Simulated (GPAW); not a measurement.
**HgS (Cinnabar): G0W0 on several meshes in GPAW**

Aim: the GW shift of HgS (Cinnabar) against the k mesh.

Main program and level: GPAW 26.7.0; PBE and many-body steps on it, plane waves.

## (1) The starting structure

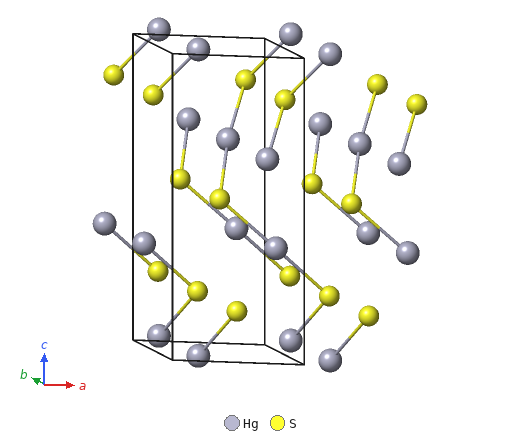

The starting structure, seen slightly off an axis (mercury light grey, sulfur yellow). 2×2×1 cells are drawn. Some periodic images of atoms are drawn too.

Coordinates:

```
Hg S
1.0
     4.14500    0.00000    0.00000
    -2.07250    3.58968    0.00000
     0.00000    0.00000    9.49600
Hg S
3 3
Cartesian
  2.9836 0.0000 6.3307
  -1.4918 2.5838 3.1653
  0.5807 1.0058 0.0000
  2.0265 0.0000 1.5827
  -1.0132 1.7550 7.9133
  1.0593 1.8347 4.7480
```

The cell and positions come from the Crystallography Open Database and are kept as given unless a step says otherwise. Spin-orbit coupling is left out unless a step names it.

## (2) Empty states on the mesh, 3×3×2 mesh, 330 bands

This step: GPAW 26.7.0; DFT, PBE, plane waves, PAW.

The sums over transitions need many empty states on a uniform mesh; this step solves for them.

The input, run.py:

```python
import json
import numpy as np
from gpaw.mpi import world
from gpaw import GPAW

calc = GPAW('gs.gpw').fixed_density(kpts={'size': (3, 3, 2), 'gamma': True},
    parallel={'domain': 1, 'band': 1},
    txt='nscf.txt')
calc.diagonalize_full_hamiltonian(nbands=330)
calc.write('full.gpw', mode='all')
res = {}
kpts = calc.get_ibz_k_points()
res['kpts'] = kpts
res['eigenvalues'] = [calc.get_eigenvalues(kpt=k) for k in range(len(kpts))]
res['n_electrons'] = calc.get_number_of_electrons()

if world.rank == 0:
    with open('result.json', 'w') as f:
        json.dump(res, f, default=lambda x: x.tolist())
```

Command:

```bash
$ mpirun -n 4 gpaw python run.py
```

Numbers of over 12 decimals in the logs are rounded to 6 here.

What it wrote:

```text
Diagonalizing LCAO Hamiltonian
Converting LCAO to pw mode
convergence criteria:
- Maximum integral of absolute [eigenst]ate change: 4e-08 eV^2 / valence electron
maximum number of iterations: 100

SCF iterations
|iter     |     time |      energy | eigst |  dens |
|iter:   1|  |             | +0.46 |       |
|iter:   2|  |             | -0.66 |       |
|iter:   3|  |             | -1.73 |       |
[...]
|iter:  12|  |             | -6.92 |       |
|iter:  13|  |             | -7.39 |       |
|iter:  14|  |             | -7.87c|       |
SCF steps: 14
  __  _  _
 | _ |_)|_||  |
 |__||  | ||/\| - 26.7.0

Input parameters:
  mode=PW(ecut=450.000000),
  convergence={'density': 1e-06, 'bands': -3},
  gpts=array([21, 21, 48]),
  kpts=MonkhorstPack(size=(3, 3, 2), gamma=True),
  maxiter=100,
  nbands=45,
  occupations=Occupations(name='fermi-dirac', width=0.001, fixmagmom=False),
  parallel={'domain': 1, 'band': 1},
  xc=XC(name='PBE')
Matrix size: 3056x3056
# Writing to full.gpw (mode='all')
  [... matrices ...]

timing:  # [seconds]
  Total: 35.792  # ━━━━━━━━━━━━━━━━━━━━━━━━━━━━━━━━━━━━━━━━━━━━━━━━━━━━━━━━━━
```

Wall time 45 s (4 MPI ranks of Intel Xeon Platinum 8375C at 2.90GHz (Ice Lake), shared host); peak memory 3.8 GiB.

Numbers from this step:

- gap: 1.470 eV
- k of the valence top: 0, 0, 0
- k of the conduction bottom: 0, 0, 0
- least direct gap: 1.470 eV
- k points computed: 8
- lowest point of the top converged band, above the valence top: 86.2989 eV

On this mesh the gap is 1.470 eV.

## (3) 3×3×2

Now the one-shot GW correction: screening in the RPA, then the self-energy of the levels asked for.

This step: G0W0 on PBE, plane waves, PAW.

The input, run.py:

```python
import json
import numpy as np
from gpaw.mpi import world
from gpaw.response.g0w0 import G0W0

gw = G0W0('full.gpw',
    filename='gw',
    kpts=[0],
    bands=(34, 38),
    ecut=60,
    nbands=149,
    integrate_gamma='WS',
    ppa=True)
gw.calculate()
res = {mode: {k: v for k, v in r.items() if k != 'sigma_eskwn'}
       for mode, r in gw.all_results.items()}

if world.rank == 0:
    with open('result.json', 'w') as f:
        json.dump(res, f, default=lambda x: x.tolist())
```

Command:

```bash
$ mpirun -n 4 gpaw python run.py
```

What it wrote:

```text
Using integrator: PointIntegrator
FrequencyGridDescriptor(from 0.000+0.000j to 0.000+27.211j eV, 2 points)
Nonperiodic BCs:  [False False False]
Using integrator: PointIntegrator
FrequencyGridDescriptor(from 0.000+0.000j to 0.000+27.211j eV, 2 points)
Nonperiodic BCs:  [False False False]
  ___  _ _ _
 |   || | | |
 | | || | | |
 |__ ||_____|
 |___|

BZ k-points: Symmetries present (total): 2

  [... matrices ...]
18 k-points: 3 x 3 x 2 Monkhorst-Pack grid + [0.000000,0.000000,1/4]
8 k-points in the irreducible part of the Brillouin zone
       k-points in crystal coordinates                weights
   0:     0.00000000    0.00000000    0.00000000          1/18
   1:     0.00000000    0.00000000    0.50000000          1/18
   2:     0.33333333   -0.33333333    0.00000000          2/18
   3:     0.33333333   -0.33333333    0.50000000          2/18
   4:     0.33333333    0.00000000    0.00000000          4/18
   5:     0.33333333    0.00000000    0.50000000          4/18
   6:     0.33333333    0.33333333    0.00000000          2/18
   7:     0.33333333    0.33333333    0.50000000          2/18

Distributing spins, k-points and bands (1 x 1 x 4) over 4 processes
Number of blocks: 1

Quasi particle states:
k-points (IBZ indices): [0]
Band range: (34, 38)
  [... matrices ...]
Computational parameters:
Plane wave cut-off: 60 eV
Number of bands: 149
Coulomb cutoff: None
Broadening: 0.1 eV

fxc modes: GW
Kernel: RPA
Using Godby-Needs plasmon-pole approximation:
  Fitting energy: i*E0, E0 = 1.000 Hartree
Summing all q:

Calculating screened Coulomb potential
No Coulomb truncation
FrequencyGridDescriptor(from 0.000+0.000j to 0.000+27.211j eV, 2 points)
Removing empty qpoint cache files...

Calculating chi0 body with:
    Ground state adapter containing:
    Number of spins: 1
    Number of kpoints: 18
    Number of irreducible kpoints: 8
    Number of completely occupied states: 36
    Number of partially occupied states: 36
    Occupied states memory: 11.6279296875 M / cpu

    Linear response parametrization:
    q_c: [0.0, 0.0, 0.0]
    Number of frequency points: 2
    Planewave cutoff: 60.0
    Number of bands: 149
    Number of planewaves: 149
    Broadening (eta): 1e-06
    comm.size: 4
    kncomm.size: 4
    blockcomm.size: 1

    Memory estimate of potentially large arrays:
        chi0_wGG: 0.677521 M / cpu
Integrating chi0 body.

Symmetries of q_c:
    Direct symmetries (Uq -> q): 2
    Indirect symmetries (TUq -> q): 2
In total 4 allowed symmetries.

  [... matrices ...]
8 groups of equivalent kpoints. 55.555556% reduction.

Integral kind: response function
Integrating chi0 head and wings.

Symmetries of q_c:
    Direct symmetries (Uq -> q): 2
    Indirect symmetries (TUq -> q): 2
In total 4 allowed symmetries.

  [... matrices ...]
8 groups of equivalent kpoints. 55.555556% reduction.

Integral kind: response function wings

Calculating chi0 body with:
    Ground state adapter containing:
    Number of spins: 1
    Number of kpoints: 18
    Number of irreducible kpoints: 8
    Number of completely occupied states: 36
    Number of partially occupied states: 36
    Occupied states memory: 11.6279296875 M / cpu

[... the further q-points ...]

Results:
f:      Occupation numbers
eps:     KS-eigenvalues [eV]
vxc:     KS vxc [eV]
exx:     Exact exchange [eV]
sigma:   Self-energies [eV]
dsigma:  Self-energy derivatives
Z:       Renormalization factors
qp:      QP-energies [eV]

k-point 0 (0): (0.000, 0.000, 0.000)                GW
band       f     eps     vxc     exx   sigma  dsigma       Z      qp
                                                                   GW
  34   1.000   4.734 -17.884 -20.786   2.735  -0.276   0.784   4.603
  35   1.000   4.734 -17.884 -20.786   2.735  -0.276   0.784   4.603
  36   0.000   6.205 -18.389 -15.208  -2.287  -0.247   0.802   6.921
  37   0.000   8.138 -13.668  -9.554  -3.408  -0.232   0.812   8.710
```

Elapsed: 45 s, on 4 MPI ranks; peak memory 1.6 GiB.

Numbers from this step:

```
G0W0 gap on the points computed              : 2.318 eV
least direct G0W0 gap on the computed points : 2.318 eV
Z at the valence top                         : 0.7840
Z at the conduction bottom                   : 0.8020
starting gap on the mesh                     : 1.470 eV
k of the valence top                         : 0, 0, 0
k of the conduction bottom                   : 0, 0, 0
```

The gap on the mesh goes from 1.47 eV to 2.32 eV, a correction of +0.85 eV.

## (4) Empty states on the mesh, 3×3×1 mesh, 159 bands

This step: DFT, PBE, plane waves, PAW.

The input, run.py:

```python
import json
import numpy as np
from gpaw.mpi import world
from gpaw import GPAW

calc = GPAW('gs.gpw').fixed_density(kpts={'size': (3, 3, 1), 'gamma': True},
    nbands=185,
    convergence={'bands': 159},
    txt='nscf.txt')
calc.write('full.gpw', mode='all')
res = {}
kpts = calc.get_ibz_k_points()
res['kpts'] = kpts
res['eigenvalues'] = [calc.get_eigenvalues(kpt=k) for k in range(len(kpts))]
res['n_electrons'] = calc.get_number_of_electrons()

if world.rank == 0:
    with open('result.json', 'w') as f:
        json.dump(res, f, default=lambda x: x.tolist())
```

Command:

```bash
$ mpirun -n 4 gpaw python run.py
```

What it wrote:

```text
Diagonalizing LCAO Hamiltonian
Converting LCAO to pw mode
convergence criteria:
- Maximum integral of absolute [eigenst]ate change: 4e-08 eV^2 / valence electron
maximum number of iterations: 100

SCF iterations
|iter     |     time |      energy | eigst |  dens |
|iter:   1|  |             | +3.72 |       |
|iter:   2|  |             | +2.45 |       |
|iter:   3|  |             | +1.31 |       |
[...]
|iter:  12|  |             | -6.74 |       |
|iter:  13|  |             | -7.04 |       |
|iter:  14|  |             | -7.65c|       |
SCF steps: 14
  __  _  _
 | _ |_)|_||  |
 |__||  | ||/\| - 26.7.0

Input parameters:
  mode=PW(ecut=450.000000),
  convergence={'bands': 159},
  gpts=array([21, 21, 48]),
  kpts=MonkhorstPack(size=(3, 3, 1), gamma=True),
  maxiter=100,
  nbands=185,
  occupations=Occupations(name='fermi-dirac', width=0.001, fixmagmom=False),
  parallel={},
  xc=XC(name='PBE')
# Writing to full.gpw (mode='all')
  [... matrices ...]

timing:  # [seconds]
  Total: 0.048  # ━━━━━━━━━━━━━━━━━━━━━━━━━━━━━━━━━━━━━━━━━━━━━━━━━━━━━━━━━━━
```

It took 16 s on 4 MPI ranks; peak memory 0.96 GiB; 62 s of CPU time.

This step gave:

```
gap                                                           : 1.470 eV
k of the valence top                                          : 0, 0, 0
k of the conduction bottom                                    : 0, 0, 0
least direct gap                                              : 1.470 eV
k points computed                                             : 4
lowest point of the top converged band, above the valence top : 45.77 eV
```

On this mesh the gap is 1.470 eV.

## (5) 3×3×1

This step: G0W0 on PBE, plane waves, PAW.

The input, run.py:

```python
import json
import numpy as np
from gpaw.mpi import world
from gpaw.response.g0w0 import G0W0

gw = G0W0('full.gpw',
    filename='gw',
    kpts=[0],
    bands=(34, 38),
    ecut=60,
    nbands=149,
    integrate_gamma='WS',
    ppa=True)
gw.calculate()
res = {mode: {k: v for k, v in r.items() if k != 'sigma_eskwn'}
       for mode, r in gw.all_results.items()}

if world.rank == 0:
    with open('result.json', 'w') as f:
        json.dump(res, f, default=lambda x: x.tolist())
```

Command:

```bash
$ mpirun -n 4 gpaw python run.py
```

What it wrote:

```text
Using integrator: PointIntegrator
FrequencyGridDescriptor(from 0.000+0.000j to 0.000+27.211j eV, 2 points)
Nonperiodic BCs:  [False False False]
Using integrator: PointIntegrator
FrequencyGridDescriptor(from 0.000+0.000j to 0.000+27.211j eV, 2 points)
Nonperiodic BCs:  [False False False]
  ___  _ _ _
 |   || | | |
 | | || | | |
 |__ ||_____|
 |___|

BZ k-points: Symmetries present (total): 2

  [... matrices ...]
9 k-points: 3 x 3 x 1 Monkhorst-Pack grid
4 k-points in the irreducible part of the Brillouin zone
       k-points in crystal coordinates                weights
   0:     0.00000000    0.00000000    0.00000000          1/9
   1:     0.33333333   -0.33333333    0.00000000          2/9
   2:     0.33333333    0.00000000    0.00000000          4/9
   3:     0.33333333    0.33333333    0.00000000          2/9

Distributing spins, k-points and bands (1 x 1 x 4) over 4 processes
Number of blocks: 1

Quasi particle states:
k-points (IBZ indices): [0]
Band range: (34, 38)
  [... matrices ...]
Computational parameters:
Plane wave cut-off: 60 eV
Number of bands: 149
Coulomb cutoff: None
Broadening: 0.1 eV

fxc modes: GW
Kernel: RPA
Using Godby-Needs plasmon-pole approximation:
  Fitting energy: i*E0, E0 = 1.000 Hartree
Summing all q:

Calculating screened Coulomb potential
No Coulomb truncation
FrequencyGridDescriptor(from 0.000+0.000j to 0.000+27.211j eV, 2 points)
Removing empty qpoint cache files...

Calculating chi0 body with:
    Ground state adapter containing:
    Number of spins: 1
    Number of kpoints: 9
    Number of irreducible kpoints: 4
    Number of completely occupied states: 36
    Number of partially occupied states: 36
    Occupied states memory: 11.6279296875 M / cpu

    Linear response parametrization:
    q_c: [0.0, 0.0, 0.0]
    Number of frequency points: 2
    Planewave cutoff: 60.0
    Number of bands: 149
    Number of planewaves: 149
    Broadening (eta): 1e-06
    comm.size: 4
    kncomm.size: 4
    blockcomm.size: 1

    Memory estimate of potentially large arrays:
        chi0_wGG: 0.677521 M / cpu
Integrating chi0 body.

Symmetries of q_c:
    Direct symmetries (Uq -> q): 2
    Indirect symmetries (TUq -> q): 2
In total 4 allowed symmetries.

  [... matrices ...]
4 groups of equivalent kpoints. 55.555556% reduction.

Integral kind: response function
Integrating chi0 head and wings.

Symmetries of q_c:
    Direct symmetries (Uq -> q): 2
    Indirect symmetries (TUq -> q): 2
In total 4 allowed symmetries.

  [... matrices ...]
4 groups of equivalent kpoints. 55.555556% reduction.

Integral kind: response function wings

Calculating chi0 body with:
    Ground state adapter containing:
    Number of spins: 1
    Number of kpoints: 9
    Number of irreducible kpoints: 4
    Number of completely occupied states: 36
    Number of partially occupied states: 36
    Occupied states memory: 11.6279296875 M / cpu

[... the further q-points ...]

Results:
f:      Occupation numbers
eps:     KS-eigenvalues [eV]
vxc:     KS vxc [eV]
exx:     Exact exchange [eV]
sigma:   Self-energies [eV]
dsigma:  Self-energy derivatives
Z:       Renormalization factors
qp:      QP-energies [eV]

k-point 0 (0): (0.000, 0.000, 0.000)                GW
band       f     eps     vxc     exx   sigma  dsigma       Z      qp
                                                                   GW
  34   1.000   4.734 -17.884 -20.795   2.745  -0.277   0.783   4.605
  35   1.000   4.734 -17.884 -20.795   2.745  -0.277   0.783   4.605
  36   0.000   6.205 -18.389 -15.090  -2.402  -0.250   0.800   6.922
  37   0.000   8.138 -13.668  -9.582  -3.392  -0.232   0.812   8.701
```

Wall time 18 s (4 MPI ranks); peak memory 1.5 GiB.

This step gave:

| Property | Result |
| --- | --- |
| G0W0 gap on the points computed | 2.317 eV |
| least direct G0W0 gap on the computed points | 2.317 eV |
| Z at the valence top | 0.7834 |
| Z at the conduction bottom | 0.8001 |
| starting gap on the mesh | 1.470 eV |
| k of the valence top | 0, 0, 0 |
| k of the conduction bottom | 0, 0, 0 |

Against G0W0 in GPAW (3×3×2 mesh, 149 bands, screening to 60 eV, Godby-Needs plasmon pole), the gap moves by −0.0005 eV.

## (6) Side by side

Times are wall times on 4 MPI ranks of Intel Xeon Platinum 8375C at 2.90GHz (Ice Lake), shared host, good to a factor of about two.

| run | mesh | bands | screening cutoff (eV) | DFT gap (eV) | gap on the mesh (eV) | direct (eV) | time |
| --- | --- | --- | --- | --- | --- | --- | --- |
| 3×3×2 | 3×3×2 | 149 | 60 | 1.470 | 2.318 | 2.318 | 45 s |
| 3×3×1 | 3×3×1 | 149 | 60 | 1.470 | 2.317 | 2.317 | 18 s |

## (7) Outcome

* 3×3×2: 2.318 eV
* 3×3×1: 2.317 eV
* known limits: not at the basis limit; no spin-orbit coupling; coarse k mesh

What this shows: 3×3×1: no change against 3×3×2. Bands and cutoff are finite, so the gap is not at the basis limit. The miss can reach some tenths of an eV and take either sign; the mesh is an error of its own. These stock PAW sets were not made for GW. In the G0W0 runs levels were corrected at 1 k point alone, so a gap called «on the mesh» is the least over those, and an edge elsewhere would be missed. The 3×3×2 mesh is coarse for this cell, which bears on the long-range parts of exchange and screening. The many-body steps are scalar-relativistic: spin-orbit coupling is not in them.

[Paths, hosts, dates, memory and timing lines, banners, echoed tables and standing remarks are left out of the program output.]

[Logs are printed without paths, hosts, clocks, repeated set-up lines and the standing remarks that a program may print on its own settings, such as how far it seeks lower states.]

[Runs of the session that timed out or met a known fault of the program may be left out.]

[Hosts, paths, dates, database ids (printed as entryN), source tags and the programs' standing remarks are cut or masked in the printed files.]
